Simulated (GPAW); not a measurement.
# Quasiparticle gap of GaAs (P6_3mc) in GPAW

How does a plane-wave GW calculation on GaAs (P6_3mc) run from the first input to the gap?

Main program and level: GPAW 26.7.0; LDA and many-body steps on it, plane waves.

## Step 1: Starting point

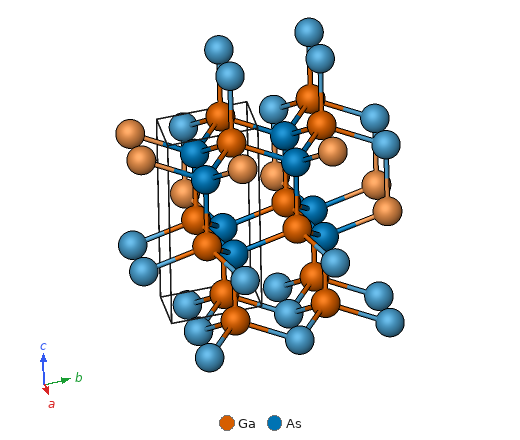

The cell as given, slightly off an axis (gallium orange, arsenic blue). 2×2×1 cells are drawn. Some periodic images of atoms are drawn too.

The cell and positions are those that the Materials Project relaxed with its own functionals (PBE, PBE+U or r2SCAN), kept fixed. This is not the form that GaAs usually takes at ambient conditions.

## Step 2: Ground state

This step: GPAW 26.7.0; DFT, LDA, plane waves, PAW.

The ground-state density comes first.

run.py reads:

```python
import json
import numpy as np
from gpaw.mpi import world
from ase import Atoms
from gpaw import GPAW, PW, FermiDirac

atoms = Atoms(['Ga', 'Ga', 'As', 'As'],
    cell=[[3.9935904432, 0.0000000000, 0.0000000000],
      [-1.9967952216, 3.4585507761, 0.0000000000],
      [0.0000000000, 0.0000000000, 6.5861091900]],
    scaled_positions=[[0.3333333333, 0.6666666667, 1.0000000000],
      [0.6666666667, 0.3333333333, 0.5000000000],
      [0.3333333333, 0.6666666667, 0.3740159000],
      [0.6666666667, 0.3333333333, 0.8740159000]],
    pbc=(True, True, True))
calc = GPAW(mode=PW(450),
    xc='LDA',
    kpts={'size': (6, 6, 4), 'gamma': True},
    occupations=FermiDirac(0.001),
    nbands=-8,
    convergence={'density': 1e-6, 'bands': -3},
    maxiter=100,
    txt='gs.txt')
atoms.calc = calc
res = {'energy': atoms.get_potential_energy()}
kpts = calc.get_ibz_k_points()
res['kpts'] = kpts
res['eigenvalues'] = [calc.get_eigenvalues(kpt=k) for k in range(len(kpts))]
res['n_electrons'] = calc.get_number_of_electrons()
calc.write('gs.gpw')

if world.rank == 0:
    with open('result.json', 'w') as f:
        json.dump(res, f, default=lambda x: x.tolist())
```

Started as:

```bash
> mpirun -n 4 gpaw python run.py
```

Numbers of over 12 decimals in the logs are rounded to 6 here.

The program printed:

```text
__  _  _
 | _ |_)|_||  |
 |__||  | ||/\| - 26.7.0

Input parameters:
  mode=PW(ecut=450.000000),
  convergence={'density': 1e-06, 'bands': -3},
  kpts=MonkhorstPack(size=(6, 6, 4), gamma=True),
  maxiter=100,
  nbands=-8,
  occupations=Occupations(name='fermi-dirac', width=0.001, fixmagmom=False),
  xc=XC(name='LDA')
  [... matrices ...]
Diagonalizing LCAO Hamiltonian
Converting LCAO to pw mode

        Ga
            As

            Ga
        As

Atoms  # Å, Bohr magnetons
|   | symbol |         x |        y |        z |    initial magnetic moments |
| 0 |     Ga | -0.000000 | 2.305701 | 6.586109 | ( 0.0000,  0.0000,  0.0000) |
| 1 |     Ga |  1.996795 | 1.152850 | 3.293055 | ( 0.0000,  0.0000,  0.0000) |
| 2 |     As | -0.000000 | 2.305701 | 2.463310 | ( 0.0000,  0.0000,  0.0000) |
| 3 |     As |  1.996795 | 1.152850 | 5.756364 | ( 0.0000,  0.0000,  0.0000) |

Unit cell  # Å
| periodic |         x |        y |        z |  lengths |     angles |
|      yes |  3.993590 | 0.000000 | 0.000000 | 3.993590 |  90.000000 |
|      yes | -1.996795 | 3.458551 | 0.000000 | 3.993590 |  90.000000 |
|      yes |  0.000000 | 0.000000 | 6.586109 | 6.586109 | 120.000000 |

Number of symmetries: 6
Symmetry operations  # r_c * U_cc + t_c -> r_c
|   | kind |            matrix            |
| 0 |  σ   |  1, 1, 0,  0,-1, 0,  0, 0, 1 |
| 1 |  E   |  1, 0, 0,  0, 1, 0,  0, 0, 1 |
| 2 |  C3  |  0, 1, 0, -1,-1, 0,  0, 0, 1 |
| 3 |  σ   |  0,-1, 0, -1, 0, 0,  0, 0, 1 |
| 4 |  σ   | -1, 0, 0,  1, 1, 0,  0, 0, 1 |
| 5 |  C3  | -1,-1, 0,  1, 0, 0,  0, 0, 1 |

BZ-sampling:
  Number of BZ points: 144
  Number of IBZ points: 24

  Monkhorst-Pack size: [6, 6, 4]
  Monkhorst-Pack shift: [0.083333, 0.083333, 0.125]

K-points  # in reciprocal-cell coordinates
|     |                                coordinates |     weight |
|   0 | (  0.00000000,   0.00000000,   0.00000000) | 0.00694444 |
|   1 | (  0.00000000,   0.00000000,   0.25000000) | 0.01388889 |
|   2 | (  0.00000000,   0.00000000,   0.50000000) | 0.00694444 |
|   3 | (  0.16666667,   0.00000000,  -0.25000000) | 0.04166667 |
|   4 | (  0.16666667,   0.00000000,   0.00000000) | 0.04166667 |
|   5 | (  0.16666667,   0.00000000,   0.25000000) | 0.04166667 |
|   6 | (  0.16666667,   0.00000000,   0.50000000) | 0.04166667 |
|   7 | (  0.33333333,  -0.16666667,   0.00000000) | 0.04166667 |
|   8 | (  0.33333333,  -0.16666667,   0.25000000) | 0.08333333 |
|   9 | (  0.33333333,  -0.16666667,   0.50000000) | 0.04166667 |
| ... |                                            |            |
|  23 | (  0.50000000,   0.50000000,   0.50000000) | 0.02083333 |

Plane wave coefficients: 2000
Cutoff: 450.000000 eV

Spin-components: 1 (collinear spins)
Bands:           16
Projectors:      20
Spin-degeneracy: 2
Datatype:        complex128

  Storage: CPU
  Wave functions: 12_085_248 bytes (3_021_312 per core)
  Projectors: 17_372_544 bytes (4_343_136 per core)
  [... matrices ...]
Parallelization:
  kpt:    4
  domain: 1
  band:   1

Density:
  Valence electrons: 16.0
  Components: 1
  Grid points: [20 20 35]
  Charge: 0.0  # |e|

Potential:
  Grid points: [20 20 35]

species:
  Ga:
    name:    Gallium
    Z:       31.0
    valence: 3
    core:    28
    charge:  0.0  # [|e|]
    compensation charges:
      type: gauss
      rc: 0.37  # [Å]
      lmax: 2
    cutoffs:
      filter: 2.06  # [Å]
      core: 4.17  # [Å]
    projectors
    | kind |    occ | energy [eV] | rcut [Å] |
    |   4s |  2.000 |      -9.167 |    1.164 |
    |   4p |  1.000 |      -2.734 |    1.164 |
    |    s |        |      18.045 |    1.164 |
    |    p |        |      24.478 |    1.164 |
    |    d |        |       0.000 |    1.164 |

    Using partial waves for Ga as LCAO basis

  As:
    name:    Arsenic
    Z:       33.0
    valence: 5
    core:    28
    charge:  0.0  # [|e|]
    compensation charges:
      type: gauss
      rc: 0.33  # [Å]
      lmax: 2
    cutoffs:
      filter: 1.87  # [Å]
      core: 2.96  # [Å]
    projectors
    | kind |    occ | energy [eV] | rcut [Å] |
    |   4s |  2.000 |     -14.691 |    1.058 |
    |   4p |  3.000 |      -5.342 |    1.058 |
    |    s |        |      12.520 |    1.058 |
    |    p |        |      21.869 |    1.058 |
    |    d |        |       0.000 |    1.058 |

    Using partial waves for As as LCAO basis

Reference energy: -228455.927853  # eV

eigensolver:
  PPCG
  Converge bands: -3
  niter=2

density mixing:
  MSR1-Mixer
  Pratt-step length: 0.05
  Maximum mixing coefficient: 0.75
  Old densities: 10
  SVD Regularization: 0.005
  Good broyden scale: 1.0
  Trust region scale: 1.0
  Backstep threshold: 4.0
  History deletion threshold: 6.0
  Fourier metric: weight=20.0, sigma=0.015

occupation numbers:
  Fermi-Dirac:
    width: 0.0010  # eV

poisson solver:
  ecut: 3600.000000  # eV

xc functional:
  name: None

Initialization done in: 0.640 s

convergence criteria:
- Maximum integral of absolute [dens]ity change: 1e-06 electrons / valence electron
- Maximum [total energy] change in last 3 cyles: 0.0005 eV / valence electron
- Maximum integral of absolute [eigenst]ate change: 4e-08 eV^2 / valence electron
maximum number of iterations: 100

SCF iterations
|iter     |     time |      energy | eigst |  dens |
|iter:   1|  |  -19.433124 | +0.32 |       |
|iter:   2|  |  -19.388708 | -1.50 | -0.90 |
|iter:   3|  |  -19.156670 | -1.84 | -0.93 |
|iter:   4|  |  -19.152573 | -3.43 | -1.55 |
|iter:   5|  |  -19.152256c| -4.53 | -2.09 |
|iter:   6|  |  -19.152254c| -5.61 | -2.82 |
|iter:   7|  |  -19.152255c| -7.22 | -3.56 |
|iter:   8|  |  -19.152255c| -7.43c| -4.08 |
|iter:   9|  |  -19.152255c| -8.28c| -5.30 |
|iter:  10|  |  -19.152255c| -8.74c| -5.59 |
|iter:  11|  |  -19.152255c| -9.38c| -6.05c|

Converged in 11 steps
SCF loop duration: 2.010 s (0.183 s/step)
Energy contributions relative to reference atoms: (reference = -228455.927853)
  [... matrices ...]
Energy contributions:
  Kinetic:          50.653766
  Coulomb:         -45.220607
  Zero:              0.040600
  External:          0.000000
  Xc:              -24.626013
  Entropy:          -0.000000
  Spinorbit:         0.000000
  ----------------------------
  Free energy:     -19.152255
  Extrapolated:    -19.152255

dipole moment: (-0.000034, -0.000059, -12.996629)  # |e|*Ang

Fermi level: 4.666
Eigenvalues  # (at kpt = [0.000, 0.000, 0.000])
| band index |      eig [eV] | occ [0-2] |
|          0 |        -8.170 |     2.000 |
|          1 |        -6.571 |     2.000 |
|          2 |        -2.095 |     2.000 |
|          3 |         3.397 |     2.000 |
|          4 |         3.397 |     2.000 |
|          5 |         4.454 |     2.000 |
|          6 |         4.644 |     2.000 |
|          7 |         4.644 |     2.000 |
|          8 |         4.956 |     0.000 |
|          9 |         5.239 |     0.000 |
|         10 |         8.107 |     0.000 |
|         11 |         8.107 |     0.000 |
|         12 |         8.471 |     0.000 |
|         13 |        10.030 |     0.000 |
|         14 |        10.030 |     0.000 |
|         15 |        11.716 |     0.000 |

Gap: 0.312 eV
Transition (v -> c):
  (s=0, k=0, n=7, [0.00, 0.00, 0.00]) -> (s=0, k=0, n=8, [0.00, 0.00, 0.00])
No difference between direct/indirect transitions
# Writing to gs.gpw (mode='')
  [... matrices ...]
```

Elapsed: 4.1 s, on 4 MPI ranks of Arm Neoverse V2, shared host; peak memory 0.64 GiB.

This step gave:

```
total energy               : -19.15 eV
gap                        : 0.3115 eV
k of the valence top       : 0, 0, 0
k of the conduction bottom : 0, 0, 0
least direct gap           : 0.3115 eV
```

The gap is direct, at Γ.

## Step 3: Bands along the symmetry lines

Levels along a band path, at the cheap level, show where the edges lie and whether the meshes to come will hold them.

run.py reads:

```python
import json
import numpy as np
from gpaw.mpi import world
from gpaw import GPAW

path = [[0.000000, 0.000000, 0.000000],
    [0.062500, 0.000000, 0.000000],
    [0.125000, 0.000000, 0.000000],
    [0.187500, 0.000000, 0.000000],
    [0.250000, 0.000000, 0.000000],
    [0.312500, 0.000000, 0.000000],
    [0.375000, 0.000000, 0.000000],
    [0.437500, 0.000000, 0.000000],
    [0.500000, 0.000000, 0.000000],
    [0.479167, 0.041667, 0.000000],
    [0.458333, 0.083333, 0.000000],
    [0.437500, 0.125000, 0.000000],
    [0.416667, 0.166667, 0.000000],
    [0.395833, 0.208333, 0.000000],
    [0.375000, 0.250000, 0.000000],
    [0.354167, 0.291667, 0.000000],
    [0.333333, 0.333333, 0.000000],
    [0.291667, 0.291667, 0.000000],
    [0.250000, 0.250000, 0.000000],
    [0.208333, 0.208333, 0.000000],
    [0.166667, 0.166667, 0.000000],
    [0.125000, 0.125000, 0.000000],
    [0.083333, 0.083333, 0.000000],
    [0.041667, 0.041667, 0.000000],
    [0.000000, 0.000000, 0.000000],
    [0.000000, 0.000000, 0.062500],
    [0.000000, 0.000000, 0.125000],
    [0.000000, 0.000000, 0.187500],
    [0.000000, 0.000000, 0.250000],
    [0.000000, 0.000000, 0.312500],
    [0.000000, 0.000000, 0.375000],
    [0.000000, 0.000000, 0.437500],
    [0.000000, 0.000000, 0.500000],
    [0.062500, 0.000000, 0.500000],
    [0.125000, 0.000000, 0.500000],
    [0.187500, 0.000000, 0.500000],
    [0.250000, 0.000000, 0.500000],
    [0.312500, 0.000000, 0.500000],
    [0.375000, 0.000000, 0.500000],
    [0.437500, 0.000000, 0.500000],
    [0.500000, 0.000000, 0.500000],
    [0.479167, 0.041667, 0.500000],
    [0.458333, 0.083333, 0.500000],
    [0.437500, 0.125000, 0.500000],
    [0.416667, 0.166667, 0.500000],
    [0.395833, 0.208333, 0.500000],
    [0.375000, 0.250000, 0.500000],
    [0.354167, 0.291667, 0.500000],
    [0.333333, 0.333333, 0.500000],
    [0.291667, 0.291667, 0.500000],
    [0.250000, 0.250000, 0.500000],
    [0.208333, 0.208333, 0.500000],
    [0.166667, 0.166667, 0.500000],
    [0.125000, 0.125000, 0.500000],
    [0.083333, 0.083333, 0.500000],
    [0.041667, 0.041667, 0.500000],
    [0.000000, 0.000000, 0.500000],
    [0.500000, 0.000000, 0.500000],
    [0.500000, 0.000000, 0.437500],
    [0.500000, 0.000000, 0.375000],
    [0.500000, 0.000000, 0.312500],
    [0.500000, 0.000000, 0.250000],
    [0.500000, 0.000000, 0.187500],
    [0.500000, 0.000000, 0.125000],
    [0.500000, 0.000000, 0.062500],
    [0.500000, -0.000000, 0.000000],
    [0.333333, 0.333333, 0.500000],
    [0.333333, 0.333333, 0.437500],
    [0.333333, 0.333333, 0.375000],
    [0.333333, 0.333333, 0.312500],
    [0.333333, 0.333333, 0.250000],
    [0.333333, 0.333333, 0.187500],
    [0.333333, 0.333333, 0.125000],
    [0.333333, 0.333333, 0.062500],
    [0.333333, 0.333333, 0.000000]]
calc = GPAW('gs.gpw').fixed_density(kpts=path,
    symmetry='off',
    nbands=18,
    convergence={'bands': 14},
    txt='bands.txt')
res = {}
kpts = calc.get_ibz_k_points()
res['kpts'] = kpts
res['eigenvalues'] = [calc.get_eigenvalues(kpt=k) for k in range(len(kpts))]
res['n_electrons'] = calc.get_number_of_electrons()

if world.rank == 0:
    with open('result.json', 'w') as f:
        json.dump(res, f, default=lambda x: x.tolist())
```

Started as:

```bash
> mpirun -n 4 gpaw python run.py
```

The program printed:

```text
Diagonalizing LCAO Hamiltonian
Converting LCAO to pw mode
convergence criteria:
- Maximum integral of absolute [eigenst]ate change: 4e-08 eV^2 / valence electron
maximum number of iterations: 100

SCF iterations
|iter     |     time |      energy | eigst |  dens |
|iter:   1|  |             | +0.46 |       |
|iter:   2|  |             | -1.25 |       |
|iter:   3|  |             | -2.65 |       |
|iter:   4|  |             | -3.84 |       |
|iter:   5|  |             | -4.96 |       |
|iter:   6|  |             | -6.26 |       |
|iter:   7|  |             | -7.39 |       |
|iter:   8|  |             | -8.24c|       |
SCF steps: 8
  __  _  _
 | _ |_)|_||  |
 |__||  | ||/\| - 26.7.0

Input parameters:
  mode=PW(ecut=450.000000),
  convergence={'bands': 14},
  gpts=array([20, 20, 35]),
  kpts=KPoints(kpts=array([[ 0.      ,  0.      ,  0.      ],
         [ 0.0625  ,  0.      ,  0.      ],
         [ 0.125   ,  0.      ,  0.      ],
         [ 0.1875  ,  0.      ,  0.      ],
[...]
[ 0.479167,  0.041667,  0.      ],
         [ 0.458333,  0.083333,  0.      ],
[...]
[ 0.416667,  0.166667,  0.      ],
[...]
[ 0.5     ,  0.      ,  0.0625  ],
         [ 0.5     , -0.      ,  0.      ],
[...]
[ 0.333333,  0.333333,  0.125   ],
         [ 0.333333,  0.333333,  0.0625  ],
         [ 0.333333,  0.333333,  0.      ]])),
  maxiter=100,
  nbands=18,
  occupations=Occupations(name='fermi-dirac', width=0.001, fixmagmom=False),
  parallel={},
  symmetry=Symmetry(point_group=False, time_reversal=False),
  xc=XC(name='LDA')
  [... matrices ...]
timing:  # [seconds]
  Total: 0.024  # ━━━━━━━━━━━━━━━━━━━━━━━━━━━━━━━━━━━━━━━━━━━━━━━━━━━━━━━━━━━
```

Wall time 6.9 s (4 MPI ranks); peak memory 0.72 GiB.

Numbers from this step:

* gap: 0.3115 eV
* k of the valence top: 0, 0, 0
* k of the conduction bottom: 0, 0, 0
* least direct gap: 0.3115 eV

The gap is 0.312 eV, as in the run before at this level.

Electronic bands along the path, in eV, zero at the top of the highest filled band; v1 is the highest filled band, c1 the lowest empty one:

```
    point     v4     v3     v2     v1    c1    c2    c3    c4
        Γ  -1.25  -0.19   0.00   0.00  0.31  0.59  3.46  3.46
        M  -4.13  -2.72  -2.45  -1.22  1.22  2.21  3.72  4.54
        K  -4.56  -3.08  -3.08  -2.85  2.12  4.67  4.67  6.23
        Γ  -1.25  -0.19   0.00   0.00  0.31  0.59  3.46  3.46
        A  -0.71  -0.71  -0.71  -0.71  1.33  1.33  4.28  4.28
        L  -2.22  -2.22  -2.10  -2.10  1.18  1.18  2.86  2.86
        H  -3.88  -3.88  -1.75  -1.75  1.97  1.97  4.65  4.65
        A  -0.71  -0.71  -0.71  -0.71  1.33  1.33  4.28  4.28
jump to L  -2.22  -2.22  -2.10  -2.10  1.18  1.18  2.86  2.86
        M  -4.13  -2.72  -2.45  -1.22  1.22  2.21  3.72  4.54
jump to H  -3.88  -3.88  -1.75  -1.75  1.97  1.97  4.65  4.65
        K  -4.56  -3.08  -3.08  -2.85  2.12  4.67  4.67  6.23
```

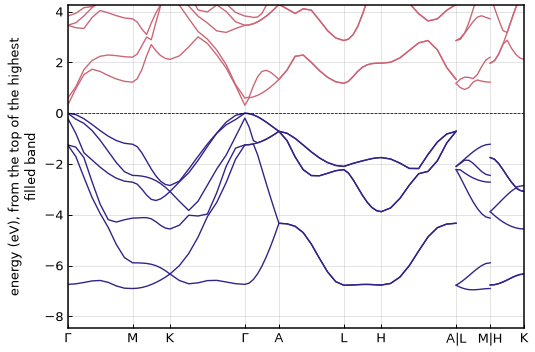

Electronic bands along the path; lines of filled and empty bands in two colours.

## Step 4: Empty states on the mesh, 3×3×2 mesh, 216 bands

The sums over transitions need many empty states on a uniform mesh; this step solves for them.

run.py reads:

```python
import json
import numpy as np
from gpaw.mpi import world
from gpaw import GPAW

calc = GPAW('gs.gpw').fixed_density(kpts={'size': (3, 3, 2), 'gamma': True},
    parallel={'domain': 1, 'band': 1},
    txt='nscf.txt')
calc.diagonalize_full_hamiltonian(nbands=216)
calc.write('full.gpw', mode='all')
res = {}
kpts = calc.get_ibz_k_points()
res['kpts'] = kpts
res['eigenvalues'] = [calc.get_eigenvalues(kpt=k) for k in range(len(kpts))]
res['n_electrons'] = calc.get_number_of_electrons()

if world.rank == 0:
    with open('result.json', 'w') as f:
        json.dump(res, f, default=lambda x: x.tolist())
```

Started as:

```bash
> mpirun -n 4 gpaw python run.py
```

The program printed:

```text
Diagonalizing LCAO Hamiltonian
Converting LCAO to pw mode
convergence criteria:
- Maximum integral of absolute [eigenst]ate change: 4e-08 eV^2 / valence electron
maximum number of iterations: 100

SCF iterations
|iter     |     time |      energy | eigst |  dens |
|iter:   1|  |             | +0.29 |       |
|iter:   2|  |             | -1.47 |       |
|iter:   3|  |             | -3.07 |       |
|iter:   4|  |             | -4.18 |       |
|iter:   5|  |             | -5.43 |       |
|iter:   6|  |             | -6.39 |       |
|iter:   7|  |             | -7.50c|       |
SCF steps: 7
  __  _  _
 | _ |_)|_||  |
 |__||  | ||/\| - 26.7.0

Input parameters:
  mode=PW(ecut=450.000000),
  convergence={'density': 1e-06, 'bands': -3},
  gpts=array([20, 20, 35]),
  kpts=MonkhorstPack(size=(3, 3, 2), gamma=True),
  maxiter=100,
  nbands=16,
  occupations=Occupations(name='fermi-dirac', width=0.001, fixmagmom=False),
  parallel={'domain': 1, 'band': 1},
  xc=XC(name='LDA')
Matrix size: 1967x1967
# Writing to full.gpw (mode='all')
  [... matrices ...]

timing:  # [seconds]
  Total: 12.720  # ━━━━━━━━━━━━━━━━━━━━━━━━━━━━━━━━━━━━━━━━━━━━━━━━━━━━━━━━━━
```

Wall time 15 s (4 MPI ranks); peak memory 1.6 GiB.

Numbers from this step:

| Property | Result |
| --- | --- |
| gap | 0.3115 eV |
| k of the valence top | 0, 0, 0 |
| k of the conduction bottom | 0, 0, 0 |
| least direct gap | 0.3115 eV |
| k points computed | 6 |
| lowest point of the top converged band, above the valence top | 90.4217 eV |

On this mesh the gap is 0.312 eV.

(Continued in part 2 of 2.)

[Paths, hosts, dates, memory and timing lines, banners, echoed tables and standing remarks are left out of the program output.]

[Logs are printed without paths, hosts, clocks, repeated set-up lines and the standing remarks that a program may print on its own settings, such as how far it seeks lower states.]

[Runs of the session that timed out or met a known fault of the program may be left out.]

[Hosts, paths, dates, database ids (printed as entryN), source tags and the programs' standing remarks are cut or masked in the printed files.]
